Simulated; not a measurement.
# A Hubbard U under G0W0: CdF2 (Fm-3m)

Aim: G0W0 for CdF2 (Fm-3m) as the U on Cd d of the start is raised.

Method: G0W0 on a series of starts, plane waves, PAW.

### Step 1. The structure

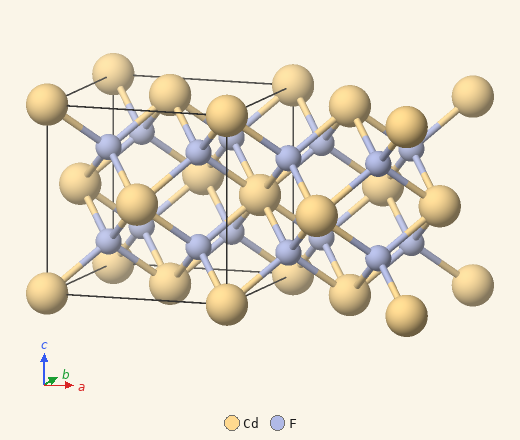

The cell as given, slightly off an axis (cadmium orange, fluorine light blue). 2×1×1 cells are drawn. This picture shows the conventional cell, with its axes. Some periodic images of atoms are drawn too.

The cell and positions come from the Crystallography Open Database and are kept as given unless a step says otherwise.

### Step 2. Start PBE

Now the one-shot GW correction: screening in the RPA, then the self-energy of the levels asked for. This step takes PAW set soft_1 files.

This step: G0W0 on PBE, plane waves, PAW; PAW set soft_1.

input.yaml reads:

```yaml
crystal:
  lattice:
    - [0.0, 2.694, 2.694]
    - [2.694, 0.0, 2.694]
    - [2.694, 2.694, 0.0]
  atoms:
    - { symbol: Cd, position: [0.0, 0.0, 0.0] }
    - { symbol: F, position: [0.25, 0.25, 0.25] }
    - { symbol: F, position: [0.75, 0.75, 0.75] }
kpoints:
  mp_grid: { grid: [6, 6, 6] }
hamiltonian:
  xc: pbe
  pseudopotentials: { kind: paw, paw: { folder: soft_1 } }
scf:
  occupations: { method: fixed }
gw:
  n_empty_bands: 163
  ecut_chi: 150.0
  qp_bands: [v2, c2]
  qp_kpoints: band_edges
  screening: { model: contour_deformation }
```

Launch:

```sh
> dft run input.yaml --threads 2 --pin off --max-ram 92160MiB --backend cuda --events-out ev --progress --plain --runs-dir out --devices 1 --max-vram 13GiB
```

Numbers of over 12 decimals in the logs are rounded to 6 here.

What it wrote:

```text
GPUs: using 1 of 1 available (devices: 1).
Engine: dft, x86_64-unknown-linux-gnu
Pseudopotentials: kind: paw
Pseudopotential: Cd, paw, valence charge 20, recommended cutoff 420 eV (normal), soft_1/Cd.paw
Pseudopotential: F, paw, valence charge 7, recommended cutoff 420 eV (normal), soft_1/F.paw
Functional definition: PBE
  parameter kappa = 0.804
  parameter beta = 0.066725
  exchange = pbe_x(kappa = kappa, mu = beta*pi^2/3)
  correlation = pbe_c(beta = beta)
device memory: the entry about to start is reckoned to put 0.5 GiB on a device that reports 44.8 GiB free (of which the cap on the GPU budget leaves the run 13.0 GiB)
GPU FFT provider: cuFFT
GPU libraries: cuBLAS 13.8.2, cuFFT 12.4.0, cuSOLVER 12.3.4
Crystal: 3 atoms, lattice volume = 39.104 Å³
Basis set: ecut = 420 eV, 749 PW (Γ)
Bands: 21, of which v1, the nominal top of the filled ones, is band 17 counted from 1 (16 counted from 0)
Symmetry: 48 space group operations
Space group: Fm-3m (ITA 225), of the structure as read, at distance tolerance 3.4e-5 Å
k-points: 16 of 216
Non-local potential: Cd, projectors of the file, l = 0: 3, l = 1: 2, l = 2: 2, l = 3: 1
Non-local potential: F, projectors of the file, l = 0: 2, l = 1: 2, l = 2: 1
PAW form: soft (Blöchl's): semilocal exchange-correlation on the pseudo side does not see the compensation charge
PAW one-centre angular grid: Cd, 590 points (default); XC on 64 Gauss nodes
PAW one-centre angular grid: F, 110 points (default); XC on 64 Gauss nodes
Initial density: superposition of atomic densities (chi_scale 0.1, normalization cell, long waves kept (reshape's long-wave potential 0.00 eV rms))
Initial wavefunctions: pseudopotential atomic-orbital guess
GPU buffer pool allocated for 19683 grid points (all kernels)
GPU transforms: local potential and band sums: pruned to the plane-wave sphere, on 25×25×25
Functional: x = pbe(κ = 0.804, μ = 0.219515), c = pbe(β = 0.066725)
SCF iter   1: F=—  HF=-9877.399067 eV  |F-HF|=—  |Δ(HF+E_count)|=         —  Δρ=2.13e-1  dr2=1.54e1  ethr=3.10e-3  ⟨swp⟩=4.8  Hψ=1266  notcnv=0  defer=27
preconditioner: auto → none  [insulator: Δε(μ)=0.274 eV  Ē_g=17.319 eV  n_scr=14 (ndim 8)  ℏωp=30.3 eV  f_vac=0.099  ε∞_Penn≈4.1]
SCF iter   2: F=—  HF=-9873.510889 eV  |F-HF|=—  |Δ(HF+E_count)|=    3.89e0  Δρ=1.34e-1  dr2=4.31e0  ethr=3.10e-3  ⟨swp⟩=3.9  Hψ=938  notcnv=0  defer=30
SCF iter   3: F=—  HF=-9872.203602 eV  |F-HF|=—  |Δ(HF+E_count)|=    1.31e0  Δρ=2.07e-2  dr2=7.83e-2  ethr=3.10e-3  ⟨swp⟩=2.9  Hψ=751  notcnv=0  defer=2
SCF iter   4: F=—  HF=-9872.209860 eV  |F-HF|=—  |Δ(HF+E_count)|=   6.26e-3  Δρ=6.02e-3  dr2=4.62e-3  ethr=2.30e-4  ⟨swp⟩=2.9  Hψ=733  notcnv=0  defer=30
SCF iter   5: F=—  HF=-9872.213565 eV  |F-HF|=—  |Δ(HF+E_count)|=   3.70e-3  Δρ=5.62e-4  dr2=8.73e-5  ethr=1.36e-5  ⟨swp⟩=2.0  Hψ=626  notcnv=0  defer=30
SCF iter   6: F=—  HF=-9872.213652 eV  |F-HF|=—  |Δ(HF+E_count)|=   8.70e-5  Δρ=3.51e-4  dr2=3.65e-5  ethr=2.57e-7  ⟨swp⟩=2.0  Hψ=642  notcnv=0  defer=30
SCF iter   7: F=—  HF=-9872.213641 eV  |F-HF|=—  |Δ(HF+E_count)|=   1.05e-5  Δρ=7.90e-5  dr2=1.91e-6  ethr=1.07e-7  ⟨swp⟩=2.9  Hψ=549  notcnv=0  defer=20
SCF iter   8: F=-9872.213641 eV  HF=-9872.213641 eV  |F-HF|=2.03e-8  |Δ(HF+E_count)|=   5.08e-7  Δρ=9.87e-6  dr2=3.04e-8  ethr=2.94e-10  ⟨swp⟩=3.6  Hψ=1336  notcnv=0
SCF 1 converged in 8 iterations: F = -9872.213641 eV  dr2 = 3.04e-8
[...]
device memory: the entry about to start is reckoned to put 0.6 GiB on a device that reports 45.4 GiB free (of which the cap on the GPU budget leaves the run 13.0 GiB)
NSCF: frozen V_eff on 16 k-points, pencils in batches of 32, up to order 84
[...]
device memory: the entry about to start is reckoned to put 1.6 GiB on a device that reports 44.6 GiB free (of which the cap on the GPU budget leaves the run 13.0 GiB)
NSCF: frozen V_eff on 16 k-points
G₀W₀ screening: q 1/16
[... further progress lines ...]
device memory: the entry about to start is reckoned to put 0.3 GiB on a device that reports 44.6 GiB free (of which the cap on the GPU budget leaves the run 13.0 GiB)
NSCF: frozen V_eff on 1 k-points
device memory: the entry about to start is reckoned to put 0.3 GiB on a device that reports 44.6 GiB free (of which the cap on the GPU budget leaves the run 13.0 GiB)
NSCF: frozen V_eff on 1 k-points
SCF converged after 8 iterations
Free energy (F): -9872.213641 eV
Harris-Foulkes:  -9872.213641 eV  (|F-HF|=2.03e-8)
Internal energy: -9872.213641 eV  (E = F + TS)
E sigma→0 (E₀):  -9872.213641 eV
Fermi energy:    6.410965 eV
--- Per-component energies (eV) ---
  E_band       = -481.016226
  E_kinetic    = 836.250349
  E_local      = -4266.744263  (includes V_loc(G=0)·N_el)
  E_nonlocal   = 298.647776
  E_hartree    = 1875.723788
  E_xc         = -309.689041
  E_vxc        = -392.429450  (∫ρ·V_xc dr)
  E_paw        = -4512.547625  (= ΣΔE_a)
  E_vpaw       = -708.199122  (= ΣTr[D̂ρ^β])
  E_aug_tail   = 0.002009  (compensation charges beyond the density's cutoff)
  E_ewald      = -3793.856633
  E_smearing   = -0.000000  (= −TS)
  E_closure    = 0.000000  (closes the sum)
  Σ components = -9872.213641   (vs F -9872.213641, Δ=0.00e0)
--- Band table (eV; the first three rows and the last of 16) ---
  k-point 0: bands = [... 13 lower, 5.4533, 5.9337, 5.9337, 5.9337, 9.5292, 19.1346, 19.1346, 19.1346]
  k-point 1: bands = [... 13 lower, 5.2711, 5.6952, 5.9540, 5.9540, 10.4932, 18.0313, 19.5333, 19.5333]
  k-point 2: bands = [... 13 lower, 4.8435, 4.8435, 6.0077, 6.0077, 12.3705, 16.5303, 20.4252, 20.4252]
  k-point 15: bands = [... 13 lower, 4.2288, 5.5936, 5.8483, 6.4110, 14.5083, 17.1123, 18.0259, 19.2636]
--- G₀W₀: contour deformation, 6 samples at zero and on the imaginary axis and 4 off it, 216 q-points, 163 empty bands' worth ---
  eigenvalues of the whole cell's RPA ε∞ on this k-mesh (on a slab, of 1 + 4πα/V) = 2.7676, 2.7676, 2.7676; static W/v taken at q = 0 is 0.361330
  bands read: the sum over 180 bands ends inside a degenerate multiplet in 2 slots, whose members it reads at an even weight; the widest, k=1: bands 180 to 181 (counted from 1) at 1/2 each
  gw.qp_kpoints: band_edges: 16 of 16 stored k-points solved, in 1 pass; an edge of the gap read off the rows below is read off those points alone
    ik  band        ε_KS         Σx   Σc(E_QP)       V_xc       Z   E_QP_lin       E_QP  E_QP is
     0    16      5.9337   -35.0524     5.7680   -27.6297  0.7732     4.2339     4.2790  root
     0    17      5.9337   -35.0524     5.7680   -27.6297  0.7732     4.2339     4.2790  root
     0    18      9.5292    -9.2559    -3.6942   -13.7586  0.8570    10.3418    10.3376  root
     0    19     19.1346    -5.4741    -4.6089   -11.0260  0.8424    20.0879    20.0776  root
     1    16      5.9540   -34.5038     5.7893   -27.0976  0.7703     4.2938     4.3371  root
     1    17      5.9540   -34.5038     5.7893   -27.0976  0.7703     4.2938     4.3371  root
     1    18     10.4932   -11.2331    -3.3719   -15.5210  0.8446    11.4149    11.4092  root
     1    19     18.0313    -6.1342    -4.4400   -11.5047  0.8362    18.9689    18.9618  root
     2    16      6.0077   -34.2796     5.8002   -26.8846  0.7691     4.3708     4.4129  root
     2    17      6.0077   -34.2796     5.8002   -26.8846  0.7691     4.3708     4.4129  root
     2    18     12.3705   -12.5937    -3.5430   -17.3338  0.8299    13.5814    13.5675  root
     2    19     16.5303    -7.7873    -4.0933   -12.8624  0.8324    17.5213    17.5121  root
     3    16      6.0356   -34.3253     5.7983   -26.9337  0.7693     4.4003     4.4423  root
     3    17      6.0356   -34.3253     5.7983   -26.9337  0.7693     4.4003     4.4423  root
[...]
14    19     16.7609    -8.2694    -3.8891   -13.0885  0.8284    17.6961    17.6908  root
    15    16      5.8483   -31.9864     6.1605   -24.3668  0.7494     4.3500     4.3892  root
    15    17      6.4110   -33.4992     5.8884   -26.1523  0.7632     4.9191     4.9526  root
    15    18     14.5083   -12.3589    -4.4090   -18.3170  0.8176    16.0895    16.0574  root
    15    19     17.1123    -8.2097    -4.3675   -13.6512  0.8301    18.2020    18.1863  root
```

The job ended after 19 s (1 × NVIDIA H100 80GB HBM3 (shared by 6 runs) with 2 threads of AMD EPYC 7R13 (Zen 3), shared host; peak memory 1.2 GiB).

Numbers from this step:

| Item | Value |
| --- | --- |
| bands summed | 180 |
| RPA ε∞ on this mesh (eigenvalues) | 2.768, 2.768, 2.768 |
| plane waves in the screening matrix | 169 |
| q-points in the mesh | 216 |
| G0W0 gap on the mesh | 5.385 eV |
| k of the valence top | 0.1667, -0.5, -0.3333 |
| k of the conduction bottom | 0, 0, 0 |
| starting gap on the mesh | 3.118 eV |
| Z at the valence top | 0.7632 |
| Z at the conduction bottom | 0.8570 |
| least direct G0W0 gap on the computed points | 6.059 eV |

The gap on the mesh goes from 3.12 eV to 5.39 eV, a correction of +2.27 eV. Between the two edge states, bare exchange in place of the xc potential would open the gap by 11.85 eV, and correlation takes back 9.58 eV.

### Step 3. Start PBE+U(Cd-d,3)

A Hubbard term shifts the chosen shell in the start, and with it the screening and the orbitals.

This step: G0W0 on PBE+U, plane waves, PAW; PAW set soft_1.

input.yaml, as its differences from that of step 2:

```diff
@@ -13,2 +13,5 @@
   xc: pbe
+  hubbard:
+    projectors: ortho-atomic
+    sites: [{ species: Cd, l: d, u_eff: 3.0 }]
   pseudopotentials: { kind: paw, paw: { folder: soft_1 } }
```

What it wrote:

```text
GPUs: using 1 of 1 available (devices: 1).
[...]
GPU FFT provider: cuFFT
GPU libraries: cuBLAS 13.8.2, cuFFT 12.4.0, cuSOLVER 12.3.4
Crystal: 3 atoms, lattice volume = 39.104 Å³
Basis set: ecut = 420 eV, 749 PW (Γ)
Bands: 21, of which v1, the nominal top of the filled ones, is band 17 counted from 1 (16 counted from 0)
[... 1 set-up line left out ...]
[...]
k-points: 16 of 216
[...]
GPU buffer pool allocated for 19683 grid points (all kernels)
[...]
SCF iter   1: F=—  HF=-9877.323823 eV  |F-HF|=—  |Δ(HF+E_count)|=         —  Δρ=2.12e-1  dr2=1.52e1  ethr=3.10e-3  ⟨swp⟩=4.8  Hψ=1266  notcnv=0  defer=27
[...]
SCF iter   8: F=-9872.204413 eV  HF=-9872.204413 eV  |F-HF|=1.68e-8  |Δ(HF+E_count)|=   4.77e-7  Δρ=8.67e-6  dr2=2.49e-8  ethr=2.94e-10  ⟨swp⟩=3.0  Hψ=1367  notcnv=0
SCF 1 converged in 8 iterations: F = -9872.204413 eV  dr2 = 2.49e-8
[...]
0    16      5.6082   -33.9502     5.7894   -26.7304  0.7669     4.1445     4.1779  root
     0    17      5.6082   -33.9502     5.7894   -26.7304  0.7669     4.1445     4.1779  root
     0    18      9.5283    -9.2550    -3.6784   -13.7605  0.8588    10.3597    10.3554  root
     0    19     19.1334    -5.4735    -4.5801   -11.0275  0.8449    20.1173    20.1073  root
     1    16      5.6993   -33.2314     5.8408   -25.9551  0.7631     4.2291     4.2639  root
     1    17      5.6993   -33.2314     5.8408   -25.9551  0.7631     4.2291     4.2639  root
     1    18     10.4917   -11.2212    -3.3578   -15.5145  0.8464    11.4332    11.4273  root
     1    19     18.0297    -6.1291    -4.4153   -11.5021  0.8389    18.9959    18.9874  root
[...]
15    16      5.8497   -31.9844     6.1386   -24.3659  0.7513     4.3306     4.3698  root
    15    17      6.2982   -33.0578     5.9039   -25.7628  0.7614     4.8769     4.9072  root
    15    18     14.5065   -12.3543    -4.3826   -18.3135  0.8198    16.1155    16.0830  root
    15    19     17.1117    -8.2098    -4.3429   -13.6516  0.8305    18.2241    18.2106  root
[key lines of the parts left out:]
SCF converged after 8 iterations
Free energy (F): -9872.204413 eV
Fermi energy:    6.298203 eV
```

Elapsed: 23 s, on 1 × NVIDIA H100 80GB HBM3 (shared by 6 runs) with 2 threads; peak memory 1.1 GiB.

This step gave:

```yaml
bands_summed: 180
rpa_eps_infinity_on_this_mesh_eigenvalues: 2.739, 2.739, 2.739
plane_waves_in_the_screening_matrix: 169
q_points_in_the_mesh: 216
g0w0_gap_on_the_mesh: 5.448 eV
k_of_the_valence_top: 0.1667, -0.5, -0.3333
k_of_the_conduction_bottom: 0, 0, 0
starting_gap_on_the_mesh: 3.230 eV
z_at_the_valence_top: 0.7614
z_at_the_conduction_bottom: 0.8588
least_direct_g0w0_gap_on_the_computed_points: 6.177 eV
```

Against the run with 6×6×6 mesh, 163 empty bands, screening to 150 eV, PAW set soft_1 files on PBE, the gap moves by +0.06 eV, while the start moved by +0.11 eV.

### Step 4. Start PBE+U(Cd-d,4)

input.yaml, as its differences from that of step 3:

```diff
@@ -15,3 +15,3 @@
     projectors: ortho-atomic
-    sites: [{ species: Cd, l: d, u_eff: 3.0 }]
+    sites: [{ species: Cd, l: d, u_eff: 4.0 }]
   pseudopotentials: { kind: paw, paw: { folder: soft_1 } }
```

What it wrote:

```text
GPUs: using 1 of 1 available (devices: 1).
[...]
GPU FFT provider: cuFFT
GPU libraries: cuBLAS 13.8.2, cuFFT 12.4.0, cuSOLVER 12.3.4
Crystal: 3 atoms, lattice volume = 39.104 Å³
Basis set: ecut = 420 eV, 749 PW (Γ)
Bands: 21, of which v1, the nominal top of the filled ones, is band 17 counted from 1 (16 counted from 0)
[... 1 set-up line left out ...]
[...]
k-points: 16 of 216
[...]
1    19     18.0292    -6.1278    -4.4078   -11.5014  0.8396    19.0038    18.9950  root
[...]
15    16      5.8501   -31.9838     6.1323   -24.3656  0.7518     4.3250     4.3643  root
    15    17      6.2718   -32.9603     5.9089   -25.6675  0.7611     4.8580     4.8879  root
    15    18     14.5058   -12.3532    -4.3747   -18.3126  0.8204    16.1233    16.0906  root
    15    19     17.1115    -8.2099    -4.3355   -13.6518  0.8307    18.2311    18.2178  root
[key lines of the parts left out:]
SCF converged after 8 iterations
Free energy (F): -9872.201632 eV
Fermi energy:    6.271807 eV
```

Elapsed: 17 s, on 1 × NVIDIA H100 80GB HBM3 (shared by 6 runs) with 2 threads; peak memory 1.1 GiB.

Numbers from this step:

* bands summed: 180
* RPA ε∞ on this mesh (eigenvalues): 2.731, 2.731, 2.731
* plane waves in the screening matrix: 169
* G0W0 gap on the mesh: 5.473 eV
* k of the valence top: 0.1667, -0.5, -0.3333
* k of the conduction bottom: 0, 0, 0
* starting gap on the mesh: 3.256 eV
* least direct G0W0 gap on the computed points: 6.228 eV

Against the run with 6×6×6 mesh, 163 empty bands, screening to 150 eV, PAW set soft_1 files on PBE+U(Cd-d,3), the gap moves by +0.02 eV, while the start moved by +0.03 eV.

### Step 5. Start PBE+U(Cd-d,6)

input.yaml, as its differences from that of step 4:

```diff
@@ -15,3 +15,3 @@
     projectors: ortho-atomic
-    sites: [{ species: Cd, l: d, u_eff: 4.0 }]
+    sites: [{ species: Cd, l: d, u_eff: 6.0 }]
   pseudopotentials: { kind: paw, paw: { folder: soft_1 } }
```

What it wrote:

```text
GPUs: using 1 of 1 available (devices: 1).
[...]
GPU FFT provider: cuFFT
GPU libraries: cuBLAS 13.8.2, cuFFT 12.4.0, cuSOLVER 12.3.4
Crystal: 3 atoms, lattice volume = 39.104 Å³
Basis set: ecut = 420 eV, 749 PW (Γ)
Bands: 21, of which v1, the nominal top of the filled ones, is band 17 counted from 1 (16 counted from 0)
[... 1 set-up line left out ...]
[...]
k-points: 16 of 216
[...]
1    19     18.0281    -6.1254    -4.3939   -11.5003  0.8406    19.0182    19.0091  root
[...]
15    16      5.8508   -31.9826     6.1209   -24.3650  0.7527     4.3147     4.3541  root
    15    17      6.2296   -32.8101     5.9174   -25.5125  0.7606     4.8197     4.8495  root
    15    18     14.5046   -12.3513    -4.3597   -18.3111  0.8214    16.1379    16.1046  root
    15    19     17.1111    -8.2102    -4.3221   -13.6522  0.8309    18.2435    18.2309  root
[key lines of the parts left out:]
SCF converged after 8 iterations
Free energy (F): -9872.196439 eV
Fermi energy:    6.229627 eV
```

The job ended after 19 s (1 × NVIDIA H100 80GB HBM3 (shared by 6 runs) with 2 threads; peak memory 1.1 GiB; 28 s of CPU time).

This step gave:

- bands summed: 180
- RPA ε∞ on this mesh (eigenvalues): 2.716, 2.716, 2.716
- plane waves in the screening matrix: 169
- G0W0 gap on the mesh: 5.522 eV
- k of the valence top: 0.1667, -0.5, -0.3333
- k of the conduction bottom: 0, 0, 0
- starting gap on the mesh: 3.298 eV
- least direct G0W0 gap on the computed points: 6.424 eV

Against the run with 6×6×6 mesh, 163 empty bands, screening to 150 eV, PAW set soft_1 files on PBE+U(Cd-d,4), the gap moves by +0.05 eV, while the start moved by +0.04 eV.

### Step 6. The series

All with 6×6×6 mesh, 163 empty bands, screening to 150 eV, PAW set soft_1 files. Times are wall times on 1 × NVIDIA H100 80GB HBM3 (shared by 6 runs) with 2 threads of AMD EPYC 7R13 (Zen 3), shared host, good to a factor of about two.

| U on Cd d (eV) | starting gap (eV) | G0W0 gap (eV) | shift (eV) | mean RPA ε∞ | time |
| --- | --- | --- | --- | --- | --- |
| 0 | 3.12 | 5.39 | +2.27 | 2.77 | 19 s |
| 3 | 3.23 | 5.45 | +2.22 | 2.74 | 23 s |
| 4 | 3.26 | 5.47 | +2.22 | 2.73 | 17 s |
| 6 | 3.30 | 5.52 | +2.22 | 2.72 | 19 s |

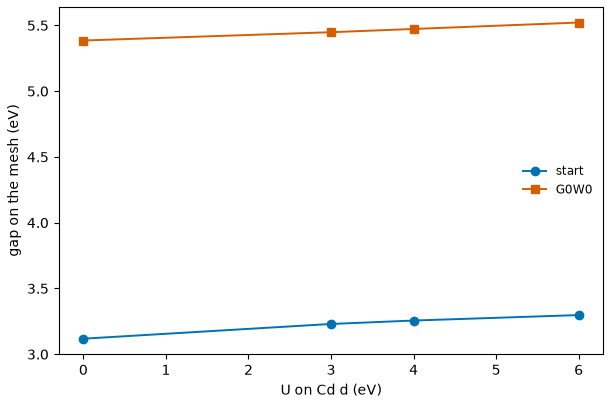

Starting and G0W0 gaps against the U on Cd d.

### Step 7. Summary of results

| Item | Value |
| --- | --- |
| PBE | start 3.12 eV, G0W0 5.39 eV |
| PBE+U(Cd-d,3) | start 3.23 eV, G0W0 5.45 eV |
| PBE+U(Cd-d,4) | start 3.26 eV, G0W0 5.47 eV |
| PBE+U(Cd-d,6) | start 3.30 eV, G0W0 5.52 eV |
| known limits | not at the basis limit; d shell near the gap, gap tends to lie low; no spin-orbit coupling |

What this shows: From 0 to 6 eV the starting gap changes by +0.18 eV and the G0W0 gap by +0.14 eV, while the mean ε∞ goes from 2.77 to 2.72. The correction stays positive over the whole series, so no start here reproduces itself. Bands and cutoff are finite, so the gap is not at the basis limit. The miss can reach some tenths of an eV and take either sign; the mesh is an error of its own. A d shell, filled or nearly so, lies near the gap. One-shot GW converges very slowly in bands there, not always from below, and on a semilocal start the gap tends to come out low; starts rich in exact exchange can overshoot instead. The many-body steps are scalar-relativistic: spin-orbit coupling is not in them.

[Paths, hosts, dates, memory and timing lines, banners, echoed tables and standing remarks are left out of the program output.]

[Logs are printed without paths, hosts, clocks, repeated set-up lines and the standing remarks that a program may print on its own settings, such as how far it seeks lower states.]

[Runs of the session that timed out or met a known fault of the program may be left out.]

[Cells called generated may have been cut or substituted from an entry of the Crystallography Open Database or the Materials Project.]

[Hosts, paths, dates, database ids (printed as entryN), source tags and the programs' standing remarks are cut or masked in the printed files.]
